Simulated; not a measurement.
Run report: LaMgNi4, single-point calculation

- system: LaMgNi4 (F-43m, 6 atoms in the cell)
- method: DFT PBE, scalar-relativistic, plane waves, PAW, spin-polarised

The structure derives from a Materials Project entry. Figures and captions count atoms from 1; the log counts them from 0 in places.

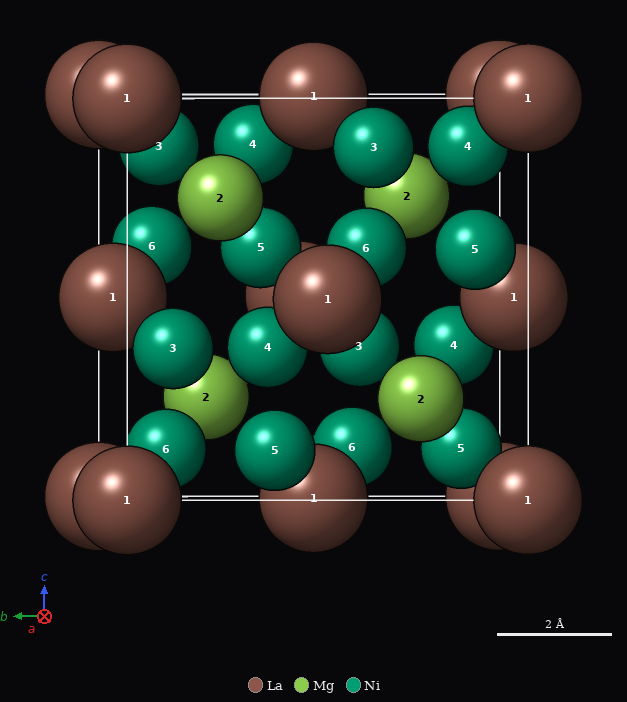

The structure (spheres-only view of the cell 4 times as large as that of the calculation, set on its symmetry axes, seen at an oblique angle; atoms are numbered from 1 in the order of the input). An atom can appear more than once, as a periodic image.

**Results in brief**

| quantity | value |
| --- | --- |
| outcome | converged |
| space group (tolerance 0.01 Å) | F-43m (216) |
| electrons treated | 93 |
| free energy | −31534.6809 eV |
| Fermi energy | 14.762 eV |
| gap on the k-point mesh | none (metallic) |
| net moment of the cell | 0.00 μB |
| integrated absolute moment | 0.00 μB |
| pressure | 2.33 GPa |
| largest force (length of the vector) | 0.014 eV/Å |
| hardware | 8 threads of Arm Neoverse V1, 24 GiB of memory available, shared host |
| wall time | 3.5 s (CPU time 22 s) |
| peak memory | 0.47 GiB |

**Remarks**

The electronic state found may not be the lowest one. The program warns: some starting moments were not kept.

**The input**
```yaml
crystal:
  lattice:
    - [0.0, 3.54843477, 3.54843477]
    - [3.54843477, 0.0, 3.54843477]
    - [3.54843477, 3.54843477, 0.0]
  atoms:
    - { symbol: La, position: [0.0, 0.0, 0.0] }
    - { symbol: Mg, position: [0.75, 0.75, 0.75] }
    - { symbol: Ni, position: [0.37678046, 0.86965862, 0.37678046], spin: 0.8 }
    - { symbol: Ni, position: [0.37678046, 0.37678046, 0.37678046], spin: 0.8 }
    - { symbol: Ni, position: [0.37678046, 0.37678046, 0.86965862], spin: 0.8 }
    - { symbol: Ni, position: [0.86965862, 0.37678046, 0.37678046], spin: 0.8 }
basis:
  ecutwfc: 420
kpoints:
  mp_grid: { grid: [4, 4, 4] }
hamiltonian:
  xc: pbe
scf:
  occupations: { method: gaussian, width: 0.1 }
  lower_state_search: "off"
output:
  forces: true
  stress: true
  eigenvalues: true
  populations: true
magnetization:
  spin_polarized: true
```

Launch command:
```bash
dft run input.yaml --threads 8 --pin off --max-ram 14336MiB --backend cpu --events-out ev --progress --plain --runs-dir out
```

**What the program printed**
```
La: projections on atomic orbitals take those of the free atom [Kr 4d10] 4f0 5s2 5p6 5d1 6s2, of charge +0.00 (hamiltonian.pseudopotentials.projection_atoms); the dataset's partial waves leave at most 1.9e-5 of an orbital's norm unspanned inside its sphere
Engine: dft, aarch64-unknown-linux-gnu
Pseudopotentials: kind: paw
Pseudopotential: La, paw, valence charge 11, recommended cutoff 420 eV (normal), La.paw
Pseudopotential: Mg, paw, valence charge 10, recommended cutoff 420 eV (normal), Mg.paw
Pseudopotential: Ni, paw, valence charge 18, recommended cutoff 420 eV (normal), Ni.paw
Functional definition: PBE
  parameter kappa = 0.804
  parameter beta = 0.06672455060314922
  exchange = pbe_x(kappa = kappa, mu = beta*pi^2/3)
  correlation = pbe_c(beta = beta)
Crystal: 6 atoms, lattice volume = 89.359 Å³
Basis set: ecut = 420 eV, 1807 PW (Γ), exchange–correlation on 72×72×72 points (8 copies of the dense FFT grid, shifted against one another)
Bands: 58, of which v1, the nominal top of the filled ones, is band 47 counted from 1 (46 counted from 0)
Symmetry: 24 space group operations
Space group: F-43m (ITA 216), of the structure as read, at distance tolerance 4.5e-5 Å
Magnetic group: BNS 216.74 (UNI 1576), of the structure as read, at distance tolerance 4.5e-5 Å
k-points: 8 of 64 (time reversal used)
Non-local potential: La, projectors of the file, l = 0: 3, l = 1: 2, l = 2: 2, l = 3: 3
Non-local potential: Mg, projectors of the file, l = 0: 3, l = 1: 2, l = 2: 1
Non-local potential: Ni, projectors of the file, l = 0: 3, l = 1: 2, l = 2: 3, l = 3: 1
PAW form: soft (Blöchl's): semilocal exchange-correlation on the pseudo side does not see the compensation charge
PAW one-centre angular grid: La, 590 points (default); XC on 64 Gauss nodes
PAW one-centre angular grid: Mg, 110 points (default); XC on 64 Gauss nodes
PAW one-centre angular grid: Ni, 590 points (default); XC on 64 Gauss nodes
Initial density: superposition of atomic densities (chi_scale 0.1, normalization cell, long waves kept (reshape's long-wave potential 0.00 eV rms))
Starting moments: Σ|m| = 3.2 μB on 4 of 6 sites
Initial wavefunctions: pseudopotential atomic-orbital guess
Functional: x = pbe(κ = 0.804, μ = 0.2195149727645171), c = pbe(β = 0.06672455060314922)
iter 1 solved again at ethr=2.15e-3 eV; its pass at ethr=3.10e-3 eV (dr2=2.00e0 eV) is discarded
SCF iter   1: F=—  HF=-31535.055213 eV  |F-HF|=—  |Δ(HF+E_count)|=         —  Δρ=5.08e-2 (↑4.17e-2 ↓5.08e-2)  dr2=2.00e0  dr2_m=1.52e0  M=0.872 μB ∫|m|=1.488 μB  β_m=0.30  ethr=2.15e-3  ⟨swp⟩=1.0  Hψ=3786  notcnv=0
preconditioner: auto → Kerker (q_TF=auto, 2.747 Å⁻¹)  [metal: Δε(μ)=0.041 eV  Ē_g=6.149 eV  σ=0.100 eV  W_gap=0.22  n_scr=26 (ndim 8)  ℏωp=28.1 eV  f_vac=0.000  D(μ)=4.48/eV (n_scr^D=50)]
spin=Collinear: Kerker preconditioning applied to the charge; magnetization (m = ρ↑ − ρ↓) channel mixes plain (no charge-response kernel on spin).
SCF iter   2: F=—  HF=-31535.041217 eV  |F-HF|=—  |Δ(HF+E_count)|=   1.40e-2  Δρ=4.17e-2 (↑2.90e-2 ↓4.17e-2)  dr2=1.63e0  dr2_m=8.83e-1  M=0.824 μB ∫|m|=1.365 μB  β_m=0.30  ethr=2.15e-3  ⟨swp⟩=2.0  Hψ=1075  notcnv=0
SCF iter   3: F=—  HF=-31534.529085 eV  |F-HF|=—  |Δ(HF+E_count)|=   5.12e-1  Δρ=3.96e-2 (↑3.96e-2 ↓1.17e-2)  dr2=5.82e-1  dr2_m=4.40e-1  M=0.818 μB ∫|m|=1.376 μB  β_m=0.30  ethr=1.75e-3  ⟨swp⟩=3.1  Hψ=1809  notcnv=0  defer=1
SCF iter   4: F=—  HF=-31534.520677 eV  |F-HF|=—  |Δ(HF+E_count)|=   8.41e-3  Δρ=2.37e-2 (↑2.37e-2 ↓1.74e-2)  dr2=6.87e-2  dr2_m=3.08e-1  M=0.746 μB ∫|m|=1.233 μB  β_m=0.30  ethr=6.26e-4  ⟨swp⟩=2.5  Hψ=1347  notcnv=0  defer=75
SCF iter   5: F=—  HF=-31534.597402 eV  |F-HF|=—  |Δ(HF+E_count)|=   7.67e-2  Δρ=2.11e-2 (↑2.11e-2 ↓1.24e-2)  dr2=6.92e-2  dr2_m=2.25e-1  M=0.648 μB ∫|m|=1.128 μB  β_m=0.30  ethr=7.39e-5  ⟨swp⟩=2.0  Hψ=1662  notcnv=0  defer=75
SCF iter   6: F=—  HF=-31534.628885 eV  |F-HF|=—  |Δ(HF+E_count)|=   3.15e-2  Δρ=1.94e-2 (↑1.94e-2 ↓1.11e-2)  dr2=6.81e-2  dr2_m=1.89e-1  M=0.537 μB ∫|m|=0.997 μB  β_m=0.30  ethr=7.39e-5  ⟨swp⟩=1.9  Hψ=972  notcnv=0  defer=76
SCF iter   7: F=—  HF=-31534.631258 eV  |F-HF|=—  |Δ(HF+E_count)|=   2.37e-3  Δρ=1.54e-2 (↑1.21e-2 ↓1.54e-2)  dr2=6.85e-3  dr2_m=1.54e-1  M=0.453 μB ∫|m|=0.872 μB  β_m=0.30  ethr=7.33e-5  ⟨swp⟩=2.1  Hψ=1294  notcnv=0  defer=76
SCF iter   8: F=—  HF=-31534.641327 eV  |F-HF|=—  |Δ(HF+E_count)|=   1.01e-2  Δρ=1.44e-2 (↑1.10e-2 ↓1.44e-2)  dr2=7.75e-3  dr2_m=1.31e-1  M=0.366 μB ∫|m|=0.757 μB  β_m=0.30  ethr=7.37e-6  ⟨swp⟩=1.8  Hψ=1048  notcnv=0  defer=76
SCF iter   9: F=—  HF=-31534.651502 eV  |F-HF|=—  |Δ(HF+E_count)|=   1.02e-2  Δρ=1.23e-2 (↑1.09e-2 ↓1.23e-2)  dr2=1.49e-3  dr2_m=1.10e-1  M=0.290 μB ∫|m|=0.651 μB  β_m=0.30  ethr=7.37e-6  ⟨swp⟩=2.1  Hψ=1292  notcnv=0  defer=76
SCF iter  10: F=—  HF=-31534.658184 eV  |F-HF|=—  |Δ(HF+E_count)|=   6.68e-3  Δρ=1.06e-2 (↑1.04e-2 ↓1.06e-2)  dr2=1.23e-4  dr2_m=9.00e-2  M=0.229 μB ∫|m|=0.557 μB  β_m=0.30  ethr=1.60e-6  ⟨swp⟩=2.0  Hψ=1233  notcnv=0  defer=71
SCF iter  11: F=—  HF=-31534.663677 eV  |F-HF|=—  |Δ(HF+E_count)|=   5.49e-3  Δρ=9.49e-3 (↑9.49e-3 ↓9.07e-3)  dr2=1.32e-4  dr2_m=7.05e-2  M=0.183 μB ∫|m|=0.478 μB  β_m=0.30  ethr=1.32e-7  ⟨swp⟩=2.0  Hψ=1563  notcnv=0  defer=71
Mixer restart at iter 11: flushing history
spin-set hold released at iteration 11 (site moments contracting): the magnetisation degrees of freedom join the quasi-Newton model from the next iteration; the mixer history was flushed
SCF iter  12: F=—  HF=-31534.668013 eV  |F-HF|=—  |Δ(HF+E_count)|=   4.34e-3  Δρ=8.22e-3 (↑8.22e-3 ↓8.01e-3)  dr2=3.75e-5  dr2_m=5.40e-2  M=0.147 μB ∫|m|=0.409 μB  β_m=0.31  ethr=1.32e-7  ⟨swp⟩=2.3  Hψ=1569  notcnv=0  defer=71
SCF iter  13: F=—  HF=-31534.678150 eV  |F-HF|=—  |Δ(HF+E_count)|=   1.01e-2  Δρ=4.14e-3 (↑4.14e-3 ↓3.22e-3)  dr2=5.32e-4  dr2_m=1.11e-2  M=0.056 μB ∫|m|=0.192 μB  β_m=0.49  ethr=4.03e-8  ⟨swp⟩=3.0  Hψ=2114  notcnv=0  defer=71
SCF iter  14: F=—  HF=-31534.680743 eV  |F-HF|=—  |Δ(HF+E_count)|=   2.59e-3  Δρ=1.54e-3 (↑1.54e-3 ↓4.84e-4)  dr2=1.56e-3  dr2_m=5.56e-4  M=-0.011 μB ∫|m|=0.011 μB  β_m=0.40  ethr=4.03e-8  ⟨swp⟩=2.9  Hψ=2077  notcnv=0  defer=71
SCF iter  15: F=—  HF=-31534.680763 eV  |F-HF|=—  |Δ(HF+E_count)|=   2.05e-5  Δρ=4.62e-4 (↑4.62e-4 ↓2.88e-4)  dr2=1.16e-4  dr2_m=8.27e-5  M=-0.002 μB ∫|m|=0.019 μB  β_m=0.70  ethr=4.03e-8  ⟨swp⟩=2.0  Hψ=1564  notcnv=0  defer=71
SCF iter  16: F=—  HF=-31534.680874 eV  |F-HF|=—  |Δ(HF+E_count)|=   1.11e-4  Δρ=2.40e-4 (↑1.87e-4 ↓2.40e-4)  dr2=2.01e-6  dr2_m=3.71e-5  M=0.003 μB ∫|m|=0.014 μB  β_m=0.71  ethr=4.03e-8  ⟨swp⟩=2.0  Hψ=1247  notcnv=0  defer=71
SCF iter  17: F=—  HF=-31534.680889 eV  |F-HF|=—  |Δ(HF+E_count)|=   1.51e-5  Δρ=4.31e-5 (↑4.31e-5 ↓9.69e-6)  dr2=1.03e-6  dr2_m=4.65e-7  M=0.000 μB ∫|m|=0.002 μB  β_m=0.86  ethr=2.17e-9  ⟨swp⟩=2.0  Hψ=1591  notcnv=0  defer=71
SCF iter  18: F=—  HF=-31534.680890 eV  |F-HF|=—  |Δ(HF+E_count)|=   5.00e-7  Δρ=2.08e-5 (↑2.08e-5 ↓5.21e-6)  dr2=4.12e-7  dr2_m=5.32e-8  M=0.000 μB ∫|m|=0.001 μB  β_m=0.77  ethr=1.10e-9  ⟨swp⟩=2.0  Hψ=1214  notcnv=0  defer=71
iter 19 did not close the SCF: its close was put off for a magnetic moment that had not settled (scf_convergence_deferred on its scf_iter line)
SCF iter  19: F=-31534.680890 eV  HF=-31534.680890 eV  |F-HF|=4.57e-9  |Δ(HF+E_count)|=   2.12e-8  Δρ=4.64e-6 (↑1.74e-6 ↓4.64e-6)  dr2=9.77e-9  dr2_m=6.30e-9  M=0.000 μB ∫|m|=0.000 μB  β_m=0.88  ethr=1.08e-10  ⟨swp⟩=8.7  Hψ=3967  notcnv=0
iter 20 did not close the SCF: its close was put off for a magnetic moment that had not settled (scf_convergence_deferred on its scf_iter line)
SCF iter  20: F=-31534.680890 eV  HF=-31534.680890 eV  |F-HF|=6.88e-10  |Δ(HF+E_count)|=   2.86e-9  Δρ=1.02e-6 (↑3.85e-7 ↓1.02e-6)  dr2=9.42e-10  dr2_m=1.77e-10  M=-0.000 μB ∫|m|=0.000 μB  β_m=0.94  ethr=1.05e-11  ⟨swp⟩=1.9  Hψ=2379  notcnv=0
SCF iter  21: F=-31534.680890 eV  HF=-31534.680890 eV  |F-HF|=7.28e-12  |Δ(HF+E_count)|=  1.78e-10  Δρ=1.02e-7 (↑1.02e-7 ↓6.85e-8)  dr2=2.15e-12  dr2_m=4.82e-12  M=-0.000 μB ∫|m|=0.000 μB  ethr=1.01e-12  ⟨swp⟩=1.2  Hψ=2206  notcnv=0
WARN: the starting moments were not kept: the SCF closed with an absolute magnetisation of 6.3e-6 μB, where they sum to 3.2 μB in size (4 sites). That is at most 0.1 of that sum. Measured as dr2_m measures the in/out step, that magnetisation stands 4.3e-12 eV from none, at or under the dr2_threshold of 1.0e-7 eV: it is no larger than a step whose dr2_m would equal this threshold. The system may hold no moment; this SCF shows only that its start led to no more than that. To try another start: raise the starting moments (crystal.atoms[].spin, magnetization.per_species, magnetization.initial_magnetization, or on a non-collinear deck that types none of these the spinor_matrix: blocks that start its atoms; where the total moment is fixed, keep their sum and leave initial_magnetization as it is; typed ones take the place of any that the run laid by itself, positive ones on a crystal's lanthanoids without a Hubbard term where scf.initial_density.shell_occupations: [] is typed) or, if the notice of its spin-set hold's release reads "site moments contracting" or "site moments show no strong build", lengthen the hold (scf.mixing.spin_hold: { on: { confirm: 4 } }). Each may lead to a state that holds a moment. A second SCF, from the converged charge density, with the starting moments and any scf.initial_density.shell_occupations laid on it anew, would have followed, and was not run: the deck does not ask for one (magnetization.retry_lost_moments is false, the default). To let it run, set magnetization.retry_lost_moments: true and run the deck again, where that key's refused combinations let it; where memory then withholds it, that run's warning says so.
SCF 1 converged in 21 iterations: F = -31534.680890 eV  dr2 = 2.15e-12
  greatest PAW one-centre occupation: 1.001 electrons in one spin orbital (limit 2), on the Ni atom at site 4 (counted from 0), in its partial waves of l = 1
```

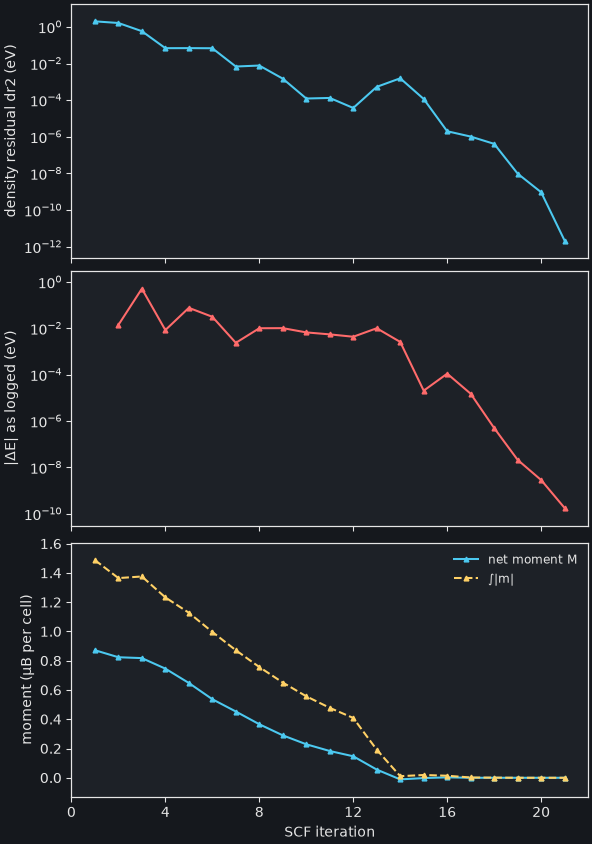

Convergence of the self-consistent field: density residual dr2, size of the energy change and magnetic moment against the SCF iteration. The residual falls unevenly and jumps up by a factor of two or more 2 times on the way down. The net moment goes from 0.9 to 0.0 μB per cell, and ∫|m| falls to zero.

```
SCF converged after 21 iterations
Magnetization: -0.0000 μB (46.5000 up, 46.5000 down)
Absolute magnetization: 0.0000 μB (∫|ρ↑−ρ↓|, with the PAW one-centre terms)
Spin contamination: 0.0000 ħ² per cell (⟨S²⟩ above its minimum at these occupations)
Per-site moments (μB) at R_I (Å): [(-7.764991889409217e-7, 1.215264317263935), (-4.531124986079438e-7, 1.2121213127970127), (4.482278839485837e-7, 1.020270550821787), (4.482278835867032e-7, 1.020270550821787), (4.4822788341135354e-7, 1.020270550821787), (4.482278835581634e-7, 1.020270550821787)]
Free energy (F): -31534.680890 eV
Harris-Foulkes:  -31534.680890 eV  (|F-HF|=7.28e-12)
Internal energy: -31534.666909 eV  (E = F + TS)
E sigma→0 (E₀):  -31534.673900 eV
Entropy (-TS):   -0.013980 eV (-2.330 meV/atom)
Fermi energy:    14.762134 eV
--- Per-component energies (eV) ---
  E_band       = -1610.231731
  E_kinetic    = 1408.687184
  E_local      = -18774.917699  (includes V_loc(G=0)·N_el)
  E_nonlocal   = 2739.489635
  E_hartree    = 7924.715405
  E_xc         = -509.747849
  E_vxc        = -625.292055  (∫ρ·V_xc dr)
  E_paw        = -12235.730530  (= ΣΔE_a)
  E_vpaw       = -2207.631753  (= ΣTr[D̂ρ^β])
  E_aug_tail   = 0.001963  (compensation charges beyond the density's cutoff)
  E_ewald      = -12087.165019
  E_smearing   = -0.013980  (= −TS)
  E_closure    = 0.000000  (closes the sum)
  Σ components = -31534.680890   (vs F -31534.680890, Δ=0.00e0)
--- Forces (eV/Å), atoms counted from 1 ---
  atom   1  La     0.00000000     0.00000000     0.00000000
  atom   2  Mg    -0.00000000     0.00000000     0.00000000
  atom   3  Ni     0.00795204    -0.00795204     0.00795204
  atom   4  Ni    -0.00795204    -0.00795204    -0.00795204
  atom   5  Ni     0.00795204     0.00795204    -0.00795204
  atom   6  Ni    -0.00795204     0.00795204     0.00795204
  max |Σ_I F_I| component: 1.35e-16 eV/Å
--- Stress (GPa, compression-positive) ---
        2.327684       0.000000       0.000000
       -0.000000       2.327684      -0.000000
        0.000000      -0.000000       2.327684
  P = ⅓ Tr σ = 2.3277 GPa (23.277 kbar)
--- Band table (eV; the first three rows and the last of 16) ---
  k-point 0 ↑: bands = ["-88.0162", "-87.9956", "-87.9956", "-87.9956", "-60.6230", "-48.6021", "-48.4741", "-48.4741", "-48.4741", "-48.3821", "-48.3821", "-48.3545", "-48.3545", "-48.3545", "-48.3232", "-48.3232", "-48.3232", "-27.3809", "-27.3809", "-27.3809", "-16.7412", "-0.7490", "-0.7490", "-0.7490", "7.6407", "11.1627", "11.5104", "11.5104", "11.5104", "12.3354", "12.3354", "12.3354", "12.4718", "12.4718", "13.9370", "13.9370", "13.9370", "13.9583", "13.9583", "14.0042", "14.0042", "14.0042", "14.7951", "14.7951", "14.7951", "14.9428", "14.9428", "14.9428", "15.2905", "15.3784", "15.3784", "17.9208", "17.9298", "17.9298", "17.9298", "18.1049", "18.1049", "18.1049"]
  k-point 1 ↑: bands = ["-88.0141", "-87.9976", "-87.9955", "-87.9955", "-60.6230", "-48.5874", "-48.4801", "-48.4703", "-48.4703", "-48.3785", "-48.3785", "-48.3636", "-48.3553", "-48.3553", "-48.3300", "-48.3300", "-48.3232", "-27.3810", "-27.3809", "-27.3809", "-16.7365", "-0.8474", "-0.7553", "-0.7553", "8.3727", "10.9786", "11.5806", "11.5806", "11.6356", "12.2563", "12.4149", "12.4149", "12.6768", "12.6768", "13.4598", "13.4598", "13.5499", "13.7283", "13.7283", "13.7974", "13.9745", "14.0199", "14.0199", "14.2275", "14.2275", "14.9428", "15.1905", "15.1905", "15.3187", "16.4483", "16.4483", "17.7738", "18.0092", "18.0092", "18.1066", "18.1066", "18.1423", "18.3708"]
  k-point 2 ↑: bands = ["-88.0113", "-88.0004", "-87.9955", "-87.9955", "-60.6230", "-48.5688", "-48.4897", "-48.4664", "-48.4664", "-48.3729", "-48.3724", "-48.3724", "-48.3575", "-48.3575", "-48.3378", "-48.3378", "-48.3232", "-27.3811", "-27.3809", "-27.3809", "-16.7319", "-0.9399", "-0.7615", "-0.7615", "9.7169", "10.1826", "11.6729", "11.6729", "12.0582", "12.2514", "12.4910", "12.4910", "12.8095", "12.8681", "12.8681", "13.0020", "13.0633", "13.0633", "13.4575", "13.4575", "13.9454", "13.9810", "13.9810", "14.1571", "14.1571", "14.9428", "15.3801", "15.6914", "15.6914", "17.0282", "17.0282", "17.8190", "17.8600", "17.8600", "18.0337", "18.1217", "18.1217", "18.1790"]
  k-point 7 ↓: bands = ["-88.0078", "-88.0039", "-87.9955", "-87.9955", "-60.6230", "-48.5415", "-48.5203", "-48.4589", "-48.4584", "-48.3782", "-48.3746", "-48.3652", "-48.3614", "-48.3495", "-48.3435", "-48.3361", "-48.3356", "-27.3811", "-27.3810", "-27.3809", "-16.7289", "-0.8643", "-0.8539", "-0.8076", "10.1928", "10.8805", "10.9305", "11.8206", "12.2054", "12.4264", "12.4423", "12.6760", "12.7446", "12.7696", "12.8676", "12.9322", "13.1532", "13.2890", "13.3294", "13.4253", "13.6884", "13.6928", "13.8473", "13.8872", "14.2404", "14.3082", "14.7583", "14.9477", "16.5466", "17.2637", "17.6451", "17.8935", "17.9812", "18.0448", "18.0491", "18.2395", "18.2728", "18.3106"]
--- Löwdin populations: 6 sites ---
  site symbol       q [e]    m [muB]
     0     La     11.9580    -0.0000
     1     Mg      8.8726    -0.0000
     2     Ni     17.8057     0.0000
     3     Ni     17.8057     0.0000
     4     Ni     17.8057     0.0000
     5     Ni     17.8057     0.0000
  spilling = 0.010180 (of n_electrons = 93.000000)
```

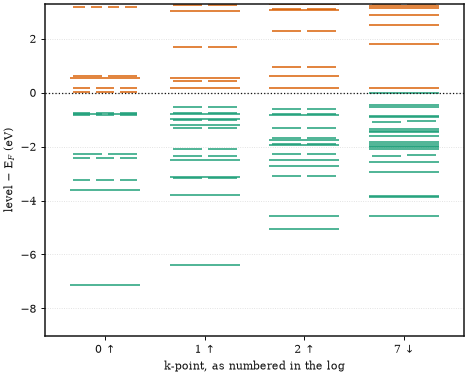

Kohn–Sham levels near the Fermi level (dotted) at the few k-points that the log prints; levels within 0.02 eV of each other stand side by side. The system is metallic on the full mesh.
